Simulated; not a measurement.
## Single-point calculation of CaO

The run: single-point calculation of CaO (I4mm, 2 atoms in the cell). Method and program: DFT r2SCAN, scalar-relativistic, plane waves, PAW, no spin polarisation.

The structure derives from an entry of the Crystallography Open Database. It belongs to a series of runs on one base structure; here: atom 1 (Ca) moved by (-0.150, +0.000) A along x and z. Figures and captions count atoms from 1; the log counts them from 0 in places.

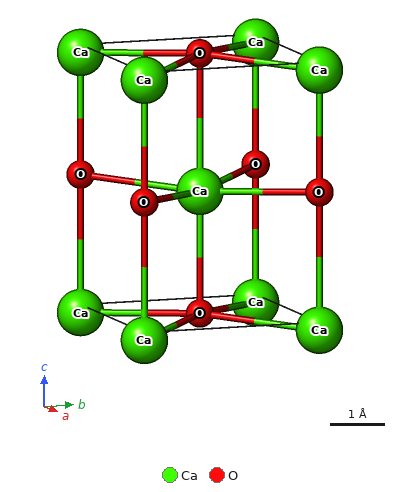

**Figure 1.** The structure (ball-and-stick view of the cell 2 times as large as that of the calculation, set on its symmetry axes, seen slightly off an axis). An atom can appear more than once, as a periodic image. Near neighbours in the periodic cell (some may lie outside the picture): Ca has 6 O at 2.30 to 2.60 Å; O has 6 Ca at 2.30 to 2.60 Å.

Input:
```yaml
crystal:
  lattice:
    - [0.0, 2.449, 2.449]
    - [2.449, 0.0, 2.449]
    - [2.449, 2.449, 0.0]
  atoms:
    - { symbol: Ca, position: [0.0306247448, -0.0306247448, -0.0306247448] }
    - { symbol: O, position: [0.5, 0.5, 0.5] }
basis:
  ecutwfc: 500
kpoints:
  mp_grid: { grid: [8, 8, 8] }
hamiltonian:
  xc: r2scan
scf:
  occupations: { method: gaussian, width: 0.05 }
output:
  forces: true
  stress: true
  eigenvalues: true
  write_density: true
  write_potential: true
  elf: true
  volumetric_format: npy
```

Hardware: 1 thread of Arm Neoverse V1, 24 GiB of memory available, shared host.

Command:
```bash
dft run input.yaml --threads 1 --pin off --max-ram 2560MiB --backend cpu --events-out ev --progress --plain --runs-dir out
```

Log:
```
Engine: dft, aarch64-unknown-linux-gnu
Pseudopotentials: kind: paw
Pseudopotential: Ca, paw, valence charge 10, recommended cutoff 500 eV (meta_gga), Ca.paw
Pseudopotential: O, paw, valence charge 6, recommended cutoff 500 eV (meta_gga), O.paw
Functional definition: r2SCAN
  parameter k0 = 0.174
  parameter k1 = 0.065
  parameter a1 = 4.9479
  exchange = r2scan_x(k0 = k0, k1 = k1, a1 = a1)
  correlation = r2scan_c
Crystal: 2 atoms, lattice volume = 29.376 Å³
Basis set: ecut = 500 eV, 725 PW (Γ), exchange–correlation on 108×108×108 points (64 copies of the dense FFT grid, shifted against one another)
Bands: 12, of which v1, the nominal top of the filled ones, is band 8 counted from 1 (7 counted from 0)
Symmetry: 8 space group operations
Space group: I4mm (ITA 107), of the structure as read, at distance tolerance 3.1e-5 Å
k-points: 59 of 512 (time reversal used)
Non-local potential: Ca, projectors of the file, l = 0: 3, l = 1: 2, l = 2: 2
Non-local potential: O, projectors of the file, l = 0: 2, l = 1: 2, l = 2: 1
PAW form: soft (Blöchl's): semilocal exchange-correlation on the pseudo side does not see the compensation charge
PAW frozen core: Ca, regenerated for the run's functional (the file was generated under x = pbe(κ = 0.804, μ = 0.2195149727645171), c = pbe(β = 0.06672455060314922))
PAW frozen core: O, regenerated for the run's functional (the file was generated under x = pbe(κ = 0.804, μ = 0.2195149727645171), c = pbe(β = 0.06672455060314922))
PAW one-centre angular grid: Ca, 302 points (default); XC on 160 Gauss nodes
PAW one-centre angular grid: O, 302 points (default); XC on 160 Gauss nodes
Initial density: superposition of atomic densities (neutral atoms: chi_scale 0, normalization atom), corrected by the library's trained network
Initial wavefunctions: pseudopotential atomic-orbital guess
Functional: x = r2scan, c = r2scan; τ floored in thin density (d = 2e-4 eV/Å³)
SCF iter   1: F=—  HF=-2393.960535 eV  |F-HF|=—  |Δ(HF+E_count)|=         —  Δρ=1.10e-2  dr2=4.50e-2  dr2_τ=5.57e-2  ethr=1.77e-3  ⟨swp⟩=6.9  Hψ=5161  notcnv=0
preconditioner: auto → none  [insulator: Δε(μ)=4.547 eV  Ē_g=19.060 eV  σ=0.050 eV  W_gap=1.00  n_scr=8 (ndim 8)  ℏωp=25.6 eV  f_vac=0.000  D(μ)=0.00/eV (n_scr^D=0)  ε∞_Penn≈2.8]
SCF iter   2: F=—  HF=-2394.031532 eV  |F-HF|=—  |Δ(HF+E_count)|=   7.10e-2  Δρ=1.09e-2  dr2=2.16e-2  dr2_τ=4.64e-3  ethr=2.81e-4  ⟨swp⟩=2.1  Hψ=1656  notcnv=0
SCF iter   3: F=—  HF=-2394.026599 eV  |F-HF|=—  |Δ(HF+E_count)|=   4.93e-3  Δρ=2.55e-3  dr2=9.39e-4  dr2_τ=9.54e-5  ethr=1.35e-4  ⟨swp⟩=2.0  Hψ=1113  notcnv=0
SCF iter   4: F=—  HF=-2394.026470 eV  |F-HF|=—  |Δ(HF+E_count)|=   1.29e-4  Δρ=4.37e-4  dr2=1.62e-5  dr2_τ=6.70e-6  ethr=5.87e-6  ⟨swp⟩=2.6  Hψ=1156  notcnv=0
SCF iter   5: F=—  HF=-2394.026477 eV  |F-HF|=—  |Δ(HF+E_count)|=   7.73e-6  Δρ=6.81e-5  dr2=3.68e-7  dr2_τ=1.32e-7  ethr=1.01e-7  ⟨swp⟩=3.0  Hψ=1180  notcnv=0
SCF iter   6: F=-2394.026478 eV  HF=-2394.026478 eV  |F-HF|=5.49e-9  |Δ(HF+E_count)|=   4.59e-7  Δρ=1.32e-5  dr2=2.02e-8  dr2_τ=5.42e-9  ethr=6.25e-10  ⟨swp⟩=8.4  Hψ=4954  notcnv=0
SCF 1 converged in 6 iterations: F = -2394.026478 eV  dr2 = 2.02e-8
  greatest PAW one-centre occupation: 0.995 electrons in one spin orbital (limit 2), on the Ca atom at site 0 (counted from 0), in its partial waves of l = 0
```

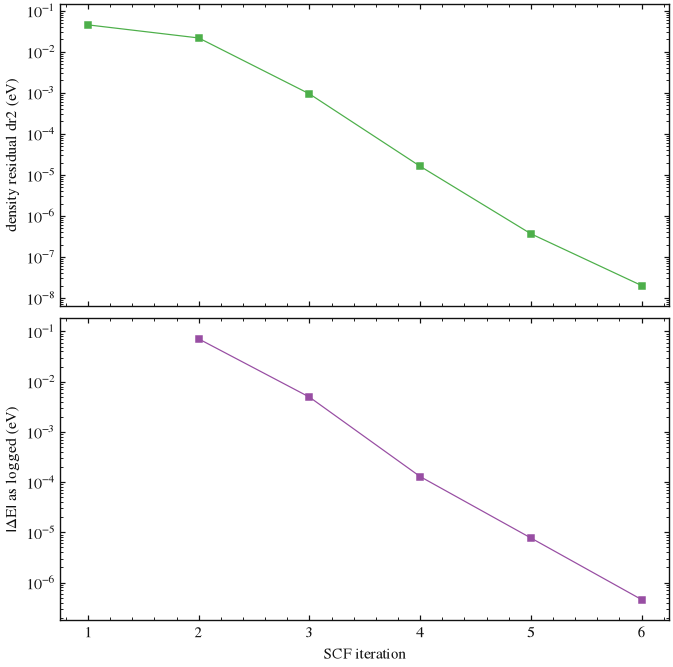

**Figure 2.** Convergence of the self-consistent field: density residual dr2 and size of the energy change against the SCF iteration. The residual falls at every step.

```
SCF converged after 6 iterations
Free energy (F): -2394.026478 eV
Harris-Foulkes:  -2394.026478 eV  (|F-HF|=5.49e-9)
Internal energy: -2394.026478 eV  (E = F + TS)
E sigma→0 (E₀):  -2394.026478 eV
Fermi energy:    8.825196 eV
--- Per-component energies (eV) ---
  E_band       = -125.431923
  E_kinetic    = 455.233338
  E_local      = -923.510224  (includes V_loc(G=0)·N_el)
  E_nonlocal   = 110.240463
  E_hartree    = 306.866846
  E_xc         = -211.802992
  E_vxc        = -302.123897  (∫ρ·V_xc dr)
  E_paw        = -1023.406897  (= ΣΔE_a)
  E_vpaw       = -97.727733  (= ΣTr[D̂ρ^β])
  E_aug_tail   = 0.000997  (compensation charges beyond the density's cutoff)
  E_vtau       = 18.722186  (kinetic-family band-sum trace: ∫τ·v_τ [+ j·A + Jᵃ·Aᵃ] dr)
  E_ewald      = -1107.395402
  E_core_change = -0.252606  (= ΣΔE_core)
  E_smearing   = -0.000000  (= −TS)
  E_closure    = 0.000000  (closes the sum)
  Σ components = -2394.026478   (vs F -2394.026478, Δ=0.00e0)
--- Forces (eV/Å), atoms counted from 1 ---
  atom   1  Ca     0.41339926     0.00000000     0.00000000
  atom   2  O     -0.41340514    -0.00000000     0.00000000
  max |Σ_I F_I| component: 5.88e-6 eV/Å
--- Stress (GPa, compression-positive) ---
       -3.827832       0.000000       0.000000
        0.000000      -6.587320       0.000000
        0.000000       0.000000      -6.587320
  P = ⅓ Tr σ = -5.6675 GPa (-56.675 kbar)
--- Band table (eV; the first three rows and the last of 59) ---
  k-point 0: bands = ["-32.5292", "-12.4775", "-12.4575", "-12.4575", "-9.6035", "6.6831", "6.6887", "6.6887", "11.6969", "13.4711", "13.5560", "13.5560"]
  k-point 1: bands = ["-32.5179", "-12.6491", "-12.4682", "-12.4641", "-9.4179", "6.1778", "6.5168", "6.5477", "12.3535", "13.4189", "13.7628", "13.7731"]
  k-point 2: bands = ["-32.4904", "-13.0092", "-12.4834", "-12.4801", "-9.0336", "5.2783", "6.1379", "6.1617", "13.3825", "13.8498", "14.3787", "14.3857"]
  k-point 58: bands = ["-32.4274", "-12.8501", "-12.7939", "-12.7939", "-9.0452", "5.5458", "5.6634", "5.6634", "13.5927", "13.5927", "15.4626", "16.5983"]
```

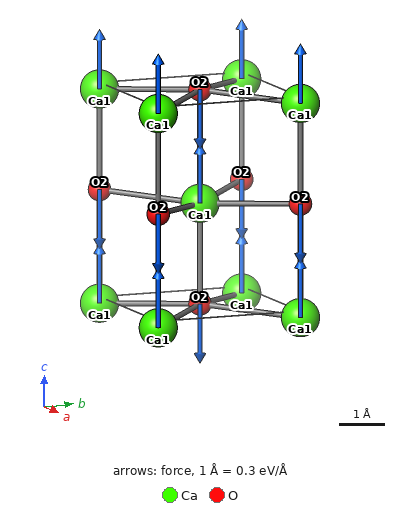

**Figure 3.** Forces on the atoms as blue arrows (ball-and-stick view of the cell 2 times as large as that of the calculation, set on its symmetry axes, seen slightly off an axis; atoms are numbered from 1 in the order of the input). The largest act on O2 (0.41 eV/Å); Ca1 (0.41 eV/Å). The geometry is not a stationary point of this energy.

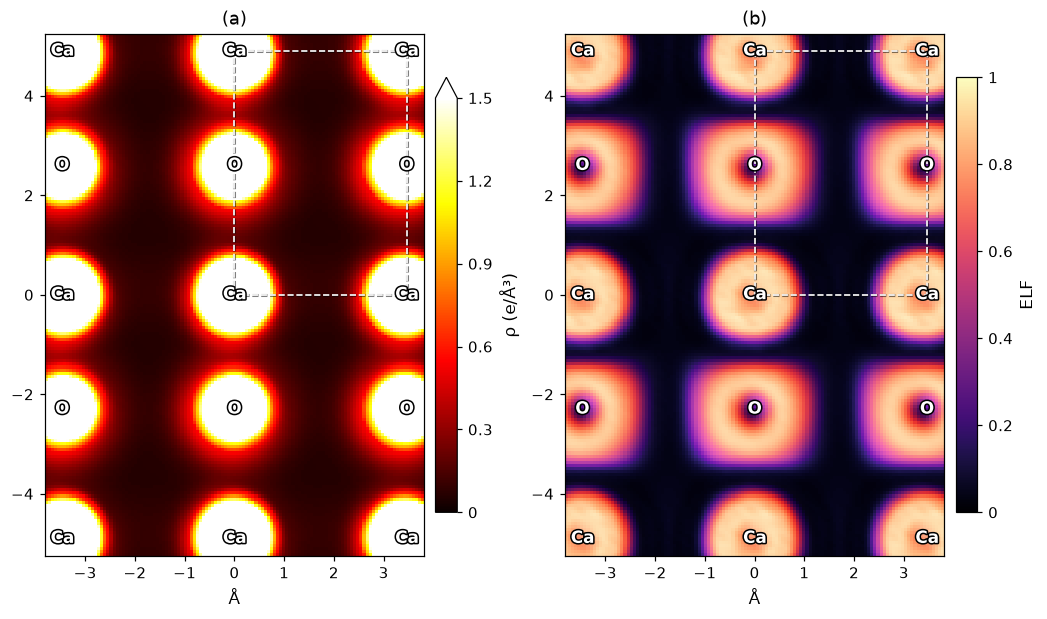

**Figure 4.** (a) valence pseudo-density; (b) ELF on the (010) plane of the conventional cell. Atoms in the plane: Ca and O. Ca–O (2.60 Å): ρ is about 0.17 e/Å³ halfway; the ELF is about 0.05 at the midpoint, which marks a closed-shell, largely ionic contact. Away from the nuclei the density in this plane falls to 0.03 e/Å³ at its lowest. The strong features right at Ca lie inside the PAW spheres (semicore, d or f shells) and say nothing about bonding. Core electrons are frozen (PAW), so the fields are smoothed inside the atomic spheres.

Key numbers:

```tsv
quantity	value
outcome	converged
space group (tolerance 0.01 Å)	I4mm (107)
electrons treated	16
free energy	−2394.0265 eV
Fermi energy	8.825 eV
gap on the k-point mesh	4.27 eV
pressure	−5.67 GPa
largest force (length of the vector)	0.413 eV/Å
wall time	7.7 s
peak memory	0.37 GiB
```

The cell is under a tension of 5.7 GPa at this level, so it is not at its equilibrium volume.
